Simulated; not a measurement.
Wannier-function calculation, with input and output: Ag$_{3}$Sb

Ag$_{3}$Sb (4 atoms in the cell), computed with maximally localised Wannier functions of PBE bands, plane waves, PAW, no spin polarisation.

The structure derives from an entry of the Crystallography Open Database. The geometry comes from this level: r2SCAN. It belongs to a series of runs on one base structure; here: metal d. Figures and captions count atoms from 1; the log counts them from 0 in places.

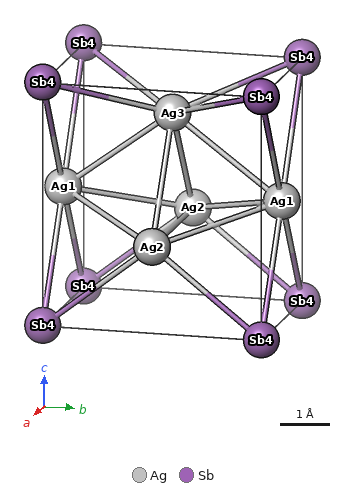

The structure (ball-and-stick view of the cell of the calculation, seen slightly off an axis; atoms are numbered from 1 in the order of the input). An atom can appear more than once, as a periodic image.

Input
```yaml
crystal:
  lattice:
    - [3.3014045989, 0.0, 0.0]
    - [0.0, 4.6438001845, 0.0]
    - [0.0, 0.0, 5.1653164603]
  atoms:
    - { symbol: Ag, position: [0.5, 0.0, 0.493704499] }
    - { symbol: Ag, position: [0.0, 0.5, 0.3559936304] }
    - { symbol: Ag, position: [0.5, 0.5, 0.8269585481] }
    - { symbol: Sb, position: [0.0, 0.0, 0.0033433225] }
kpoints:
  mp_grid: { grid: [6, 4, 4] }
  band_path:
    path:
      - [[0.0, 0.0, 0.0], [0.5, -1.031458974041e-33, 5.664286394188e-18], [0.5, 0.5, 5.664286394188e-18], [-8.446458481279e-50, 0.5, -7.451878206737e-34], [0.0, 0.0, 0.0], [-1.394864454324e-34, -2.570724850616e-50, 0.5], [0.5, -1.031458974041e-33, 0.5], [0.5, 0.5, 0.5], [-1.394864454324e-34, 0.5, 0.5], [-1.394864454324e-34, -2.570724850616e-50, 0.5]]
      - [[0.5, -1.031458974041e-33, 5.664286394188e-18], [0.5, -1.031458974041e-33, 0.5]]
      - [[-8.446458481279e-50, 0.5, -7.451878206737e-34], [-1.394864454324e-34, 0.5, 0.5]]
      - [[0.5, 0.5, 5.664286394188e-18], [0.5, 0.5, 0.5]]
    npoints: 10
hamiltonian:
  xc: pbe
scf:
  occupations: { method: fermi_dirac, width: 0.02 }
  n_extra_bands: 6
output:
  forces: false
  stress: false
  eigenvalues: true
  wannier:
    kmesh: [6, 4, 4]
    projections: [{ species: Ag, l: d, shell: 4 }]
    minimise: true
    write_hr: true
    conv_tol: 1.0e-08
    max_iter: 3000
  write_density: true
  write_potential: true
  elf: true
  volumetric_format: npy
```

File wannier.win
```
! dft wannier90 interface
! projections by site (counted from 0) and shell: 0 4D, 1 4D, 2 4D
! states of the run's bands (counted from 1): combinations of 19-36
! their least projectability: 0.5576
num_bands = 15
num_wann  = 15
num_iter  = 2000
conv_tol = 1e-8
conv_window = 5
guiding_centres = true
write_hr = true

begin unit_cell_cart
Ang
             3.3014045989                      0.0                      0.0
                      0.0             4.6438001845                      0.0
                      0.0                      0.0             5.1653164603
end unit_cell_cart

begin atoms_frac
Ag                       0.5                      0.0              0.493704499
Ag                       0.0                      0.5             0.3559936304
Ag                       0.5                      0.5             0.8269585481
Sb                       0.0                      0.0             0.0033433225
end atoms_frac

mp_grid = 6 4 4
```

Run on 4 threads of Arm Neoverse V1, 24 GiB of memory available, shared host.

Launched with:
```bash
dft run input.yaml --threads 4 --pin off --max-ram 3686MiB --backend cpu --events-out ev --progress --plain --runs-dir out
```

Log
```
scf.n_extra_bands = 6 over 36 filled bands (N_el = 72.0): the run solves 42 bands
Engine: dft, aarch64-unknown-linux-gnu
Pseudopotentials: kind: paw
Pseudopotential: Ag, paw, valence charge 19, recommended cutoff 420 eV (normal), Ag.paw
Pseudopotential: Sb, paw, valence charge 15, recommended cutoff 420 eV (normal), Sb.paw
Functional definition: PBE
  parameter kappa = 0.804
  parameter beta = 0.06672455060314922
  exchange = pbe_x(kappa = kappa, mu = beta*pi^2/3)
  correlation = pbe_c(beta = beta)
Crystal: 4 atoms, lattice volume = 79.190 Å³
Basis set: ecut = 420 eV, 1549 PW (Γ)
Bands: 42, of which v1, the nominal top of the filled ones, is band 36 counted from 1 (35 counted from 0)
Symmetry: 4 space group operations
Space group: Pmm2 (ITA 25), of the structure as read, at distance tolerance 4.3e-5 Å
k-points: 36 of 96 (time reversal used)
Non-local potential: Ag, projectors of the file, l = 0: 3, l = 1: 2, l = 2: 2, l = 3: 1
Non-local potential: Sb, projectors of the file, l = 0: 2, l = 1: 2, l = 2: 2, l = 3: 2
PAW form: soft (Blöchl's): semilocal exchange-correlation on the pseudo side does not see the compensation charge
PAW one-centre angular grid: Ag, 590 points (default); XC on 64 Gauss nodes
PAW one-centre angular grid: Sb, 590 points (default); XC on 64 Gauss nodes
Initial density: superposition of atomic densities (neutral atoms: chi_scale 0, normalization atom), corrected by the library's trained network
Initial wavefunctions: pseudopotential atomic-orbital guess
Functional: x = pbe(κ = 0.804, μ = 0.2195149727645171), c = pbe(β = 0.06672455060314922)
SCF iter   1: F=—  HF=-29255.799770 eV  |F-HF|=—  |Δ(HF+E_count)|=         —  Δρ=3.29e-3  dr2=2.56e-2  ethr=1.77e-3  ⟨swp⟩=6.8  Hψ=5689  notcnv=0
preconditioner: auto → Kerker (q_TF=auto, 2.685 Å⁻¹)  [metal: Δε(μ)=0.036 eV  Ē_g=8.781 eV  σ=0.020 eV  W_gap=0.41  n_scr=28 (ndim 8)  ℏωp=25.7 eV  f_vac=0.000  D(μ)=2.97/eV (n_scr^D=20)]
SCF iter   2: F=—  HF=-29255.796573 eV  |F-HF|=—  |Δ(HF+E_count)|=   3.20e-3  Δρ=2.20e-3  dr2=1.29e-2  ethr=3.56e-5  ⟨swp⟩=2.1  Hψ=2533  notcnv=0  defer=49
SCF iter   3: F=—  HF=-29255.793031 eV  |F-HF|=—  |Δ(HF+E_count)|=   3.54e-3  Δρ=6.86e-4  dr2=8.44e-4  ethr=1.79e-5  ⟨swp⟩=2.1  Hψ=2263  notcnv=0  defer=49
SCF iter   4: F=—  HF=-29255.792821 eV  |F-HF|=—  |Δ(HF+E_count)|=   2.09e-4  Δρ=3.04e-4  dr2=6.55e-5  ethr=1.17e-6  ⟨swp⟩=2.1  Hψ=2068  notcnv=0  defer=49
SCF iter   5: F=—  HF=-29255.792826 eV  |F-HF|=—  |Δ(HF+E_count)|=   4.96e-6  Δρ=8.17e-5  dr2=9.36e-6  ethr=9.10e-8  ⟨swp⟩=2.1  Hψ=2149  notcnv=0  defer=49
SCF iter   6: F=—  HF=-29255.792825 eV  |F-HF|=—  |Δ(HF+E_count)|=   1.25e-6  Δρ=2.54e-5  dr2=6.01e-7  ethr=1.30e-8  ⟨swp⟩=2.0  Hψ=2094  notcnv=0  defer=49
SCF iter   7: F=—  HF=-29255.792825 eV  |F-HF|=—  |Δ(HF+E_count)|=   9.79e-8  Δρ=1.35e-5  dr2=1.46e-7  ethr=1.39e-10  ⟨swp⟩=7.7  Hψ=4945  notcnv=0
SCF iter   8: F=-29255.792825 eV  HF=-29255.792825 eV  |F-HF|=4.31e-9  |Δ(HF+E_count)|=   3.40e-8  Δρ=3.27e-6  dr2=1.15e-8  ethr=1.39e-10  ⟨swp⟩=2.2  Hψ=2964  notcnv=0
SCF 1 converged in 8 iterations: F = -29255.792825 eV  dr2 = 1.15e-8
  greatest PAW one-centre occupation: 1.000 electrons in one spin orbital (limit 2), on the Ag atom at site 1 (counted from 0), in its partial waves of l = 0
NSCF: frozen V_eff on 124 k-points
NSCF: frozen V_eff on 39 k-points
WARN: eigensolver did not converge (k=3): 1 band(s) unlocked after 20 sweeps at ethr=1.69e-12 eV (storage-precision floor; scheduled 1.00e-12 eV) (lowest unlocked band 41, counted from 0; max residual 1.04e-5 eV among the unlocked bands, 1.04e-5 eV over every band; other slots of this pass that fall short are told together in one closing line; warning suppressed until the next SCF loop or pass starts)
WARN: eigensolver did not converge in 2 slots of this pass, the one above among them; of largest residual over every band (k=11): 1 band(s) unlocked (lowest unlocked band 41, counted from 0; max residual 2.52e-5 eV among the unlocked bands, 2.52e-5 eV over every band); of lowest unlocked band (k=3): band 41
the Wannier pass solved 39 of the 96 points of its mesh, and has the states at the others by symmetry: states obtained by the crystal's operations at points that were solved too leave a residual of 5.06e-13 eV (read by the count's bands and the next), within 1.11e-5 eV
SCF converged after 8 iterations
Free energy (F): -29255.792825 eV
Harris-Foulkes:  -29255.792825 eV  (|F-HF|=4.31e-9)
Internal energy: -29255.789258 eV  (E = F + TS)
E sigma→0 (E₀):  -29255.791042 eV
Entropy (-TS):   -0.003567 eV (-0.892 meV/atom)
Fermi energy:    15.321352 eV
--- Per-component energies (eV) ---
  E_band       = -921.896442
  E_kinetic    = 1788.751694
  E_local      = -8632.485063  (includes V_loc(G=0)·N_el)
  E_nonlocal   = 602.873514
  E_hartree    = 3924.653806
  E_xc         = -692.965107
  E_vxc        = -800.826754  (∫ρ·V_xc dr)
  E_paw        = -16281.824468  (= ΣΔE_a)
  E_vpaw       = -1729.515292  (= ΣTr[D̂ρ^β])
  E_aug_tail   = 0.000958  (compensation charges beyond the density's cutoff)
  E_ewald      = -9964.794593
  E_smearing   = -0.003567  (= −TS)
  E_closure    = 0.000000  (closes the sum)
  Σ components = -29255.792825   (vs F -29255.792825, Δ=0.00e0)
--- Band table (eV; the first three rows and the last of 36) ---
  k-point 0: bands = ["-76.9140", "-76.8467", "-76.7303", "-40.4527", "-40.3803", "-40.3768", "-40.3544", "-40.3199", "-40.3082", "-40.2224", "-40.2085", "-40.1616", "-14.1691", "-14.0923", "-14.0845", "-14.0407", "-14.0395", "3.8404", "9.1357", "9.4844", "9.5431", "9.6555", "10.1375", "10.2845", "10.5046", "10.8707", "10.9618", "10.9618", "10.9668", "11.1470", "11.3403", "11.9052", "12.0597", "12.6023", "12.7679", "13.4246", "16.2526", "17.6619", "19.9103", "20.1740", "22.0254", "22.6218"]
  k-point 1: bands = ["-76.9140", "-76.8467", "-76.7304", "-40.4526", "-40.3789", "-40.3766", "-40.3532", "-40.3201", "-40.3083", "-40.2223", "-40.2111", "-40.1618", "-14.1690", "-14.0920", "-14.0845", "-14.0403", "-14.0394", "4.0149", "8.8903", "9.3953", "9.5823", "9.7865", "10.1592", "10.2321", "10.4492", "10.5478", "10.8588", "10.9249", "10.9295", "11.1363", "11.1637", "11.6521", "11.6915", "12.0676", "13.6121", "15.1018", "16.6387", "18.0592", "18.3492", "19.3054", "22.8437", "24.2303"]
  k-point 2: bands = ["-76.9140", "-76.8467", "-76.7304", "-40.4524", "-40.3777", "-40.3763", "-40.3518", "-40.3203", "-40.3083", "-40.2222", "-40.2138", "-40.1620", "-14.1689", "-14.0918", "-14.0845", "-14.0399", "-14.0394", "4.2216", "8.2983", "9.5400", "9.7820", "9.8720", "10.1323", "10.1826", "10.2135", "10.7011", "10.8587", "10.8957", "10.9198", "11.1211", "11.1258", "11.2163", "11.2815", "12.0752", "14.6009", "15.3324", "16.9835", "17.7443", "18.5290", "20.4923", "21.2280", "22.8143"]
  k-point 35: bands = ["-76.9131", "-76.8459", "-76.7299", "-40.4521", "-40.3950", "-40.3724", "-40.3608", "-40.3349", "-40.2990", "-40.2305", "-40.2109", "-40.1699", "-14.1198", "-14.1120", "-14.0798", "-14.0374", "-14.0362", "6.0446", "9.1898", "9.3257", "9.6704", "9.9151", "10.1651", "10.4423", "10.5586", "10.8394", "10.9710", "11.1623", "11.4684", "11.4700", "11.4844", "11.6931", "11.8149", "11.9355", "13.0697", "13.3905", "15.1583", "16.5265", "16.6120", "17.3644", "22.1142", "23.8802"]
Wannier search: line search 1 of at most 3000: gauge-dependent spread (as the search counts it) 1.0348017 Å², largest recent change 4.8e-2 Å² and fall left 7.1e-5 Å² against conv_tol 1.0e-8 Å², 0 stops escaped
WARN: [file] 70 periodic images of 48 elements of H(R) lie 4.88e-4 to 1.95e-3 Å beyond their element's nearest image, near the 9.77e-4 Å window within which an element is shared among its images; whether they share it moves the interpolated H(k) by 2.4e-3 eV (Frobenius norm, root mean square over the Brillouin zone); at the model's own mesh points H(k) does not change
```

File rho_z.tsv
```
# z_ang	rho[e/angstrom^3]
# format = dft-planar-average/11
# lattice	3.301404599	0.000000000	0.000000000
# lattice	0.000000000	4.643800184	0.000000000
# lattice	0.000000000	0.000000000	5.165316460
# sites	4
# site	47	1.650702299	0.000000000	2.550139975
# site	47	0.000000000	2.321900092	1.838819759
# site	47	1.650702299	2.321900092	4.271502600
# site	51	0.000000000	0.000000000	0.017269319
0.000000	1.087869e0
0.143481	9.788110e-1
0.286962	7.537826e-1
0.430443	5.192141e-1
0.573924	3.533902e-1
0.717405	2.671924e-1
0.860886	2.394968e-1
1.004367	2.616506e-1
1.147848	3.534362e-1
1.291329	5.356238e-1
1.434810	7.981226e-1
1.578291	1.090393e0
1.721772	1.341686e0
1.865253	1.504972e0
2.008734	1.580035e0
2.152215	1.601121e0
2.295696	1.596451e0
2.439177	1.557093e0
2.582658	1.447176e0
2.726139	1.243681e0
2.869620	9.665964e-1
3.013101	6.776704e-1
3.156582	4.468491e-1
3.300063	3.131289e-1
3.443544	2.842385e-1
3.587025	3.596013e-1
3.730506	5.377787e-1
3.873987	7.970346e-1
4.017468	1.077122e0
4.160949	1.292332e0
4.304430	1.369522e0
4.447911	1.295738e0
4.591392	1.138670e0
4.734873	1.011322e0
4.878354	9.935228e-1
5.021835	1.059167e0
```

File v_z.tsv
```
# z_ang	v_es[eV]	v_tot[eV]
# format = dft-planar-average/11
# xc	pbe
# density_cutoff_ev	1680
# datasets	Ag=:simpson_from_first_knot:soft	Sb=:simpson_from_first_knot:soft
# lattice	3.301404599	0.000000000	0.000000000
# lattice	0.000000000	4.643800184	0.000000000
# lattice	0.000000000	0.000000000	5.165316460
# sites	4
# site	47	1.650702299	0.000000000	2.550139975
# site	47	0.000000000	2.321900092	1.838819759
# site	47	1.650702299	2.321900092	4.271502600
# site	51	0.000000000	0.000000000	0.017269319
0.000000	8.059729e0	-3.765460e0
0.143481	8.955835e0	-2.413251e0
0.286962	9.716686e0	-1.183978e0
0.430443	1.050417e1	7.980100e-2
0.573924	1.137773e1	1.406865e0
0.717405	1.230684e1	2.673175e0
0.860886	1.306901e1	3.550581e0
1.004367	1.332808e1	3.676866e0
1.147848	1.298387e1	2.992917e0
1.291329	1.215864e1	1.707612e0
1.434810	1.108936e1	9.816389e-2
1.578291	9.859198e0	-1.737593e0
1.721772	8.501272e0	-3.717190e0
1.865253	7.244621e0	-5.525796e0
2.008734	6.321107e0	-6.838042e0
2.152215	5.889270e0	-7.445937e0
2.295696	6.031434e0	-7.251675e0
2.439177	6.725539e0	-6.279282e0
2.582658	7.858069e0	-4.665771e0
2.726139	9.246791e0	-2.661018e0
2.869620	1.064296e1	-6.074658e-1
3.013101	1.189193e1	1.270193e0
3.156582	1.299690e1	2.894688e0
3.300063	1.374860e1	3.978524e0
3.443544	1.389173e1	4.205208e0
3.587025	1.337877e1	3.493277e0
3.730506	1.235740e1	2.042318e0
3.873987	1.112796e1	2.489982e-1
4.017468	9.850364e0	-1.593584e0
4.160949	8.539347e0	-3.396927e0
4.304430	7.257754e0	-5.061885e0
4.447911	6.234228e0	-6.336219e0
4.591392	5.695891e0	-7.005412e0
4.734873	5.720479e0	-6.981367e0
4.878354	6.233302e0	-6.315137e0
5.021835	7.078179e0	-5.162024e0
```

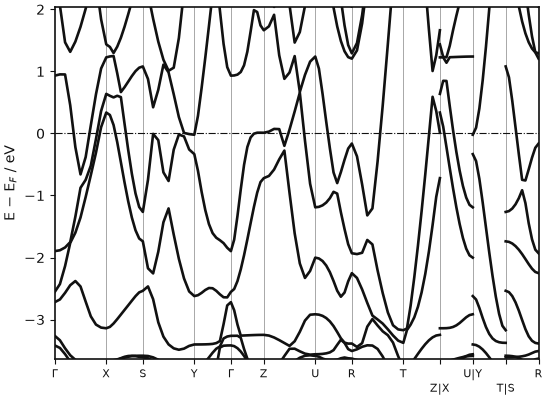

Band structure along Γ–X–S–Y–Γ–Z–U–R–T–Z|X–U|Y–T|S–R, with energies from the Fermi level. Bands cross the Fermi level: a metal at this level of theory.

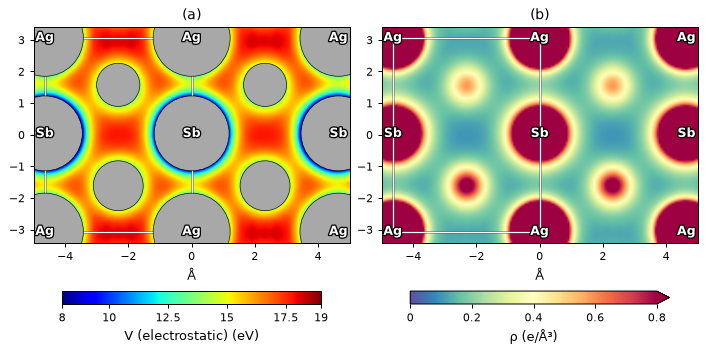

(a) electrostatic potential energy of an electron; (b) valence charge density (pseudo) on the (101̄) plane of the conventional cell. Grey discs, where drawn, cover atomic cores. The section cuts through Ag and Sb sites. Ag–Sb (3.02 Å): ρ is about 0.21 e/Å³ halfway. Ag–Sb (3.11 Å): ρ at the midpoint is about 0.19 e/Å³. Away from the nuclei the density in this plane falls to 0.1 e/Å³ at its lowest. Outside the cores the potential energy rises away from the atoms and is highest about 1.7 Å from the nearest atoms; outside the discs it spans about 9 eV, and its zero is arbitrary. In a PAW calculation such maps are meaningful between the atoms, not at the nuclei.

Results in brief

```csv
quantity,value
outcome,converged
space group (tolerance 0.01 Å),Pmm2 (25)
electrons treated,72
free energy,−29255.7928 eV
total spread of the Wannier functions,21.120 Å²
Fermi energy,15.321 eV
band gap,none (metallic)
wall time,11 s (CPU time 41 s)
peak memory,0.53 GiB
```

Remarks

The program warns: the eigensolver left some states unconverged.
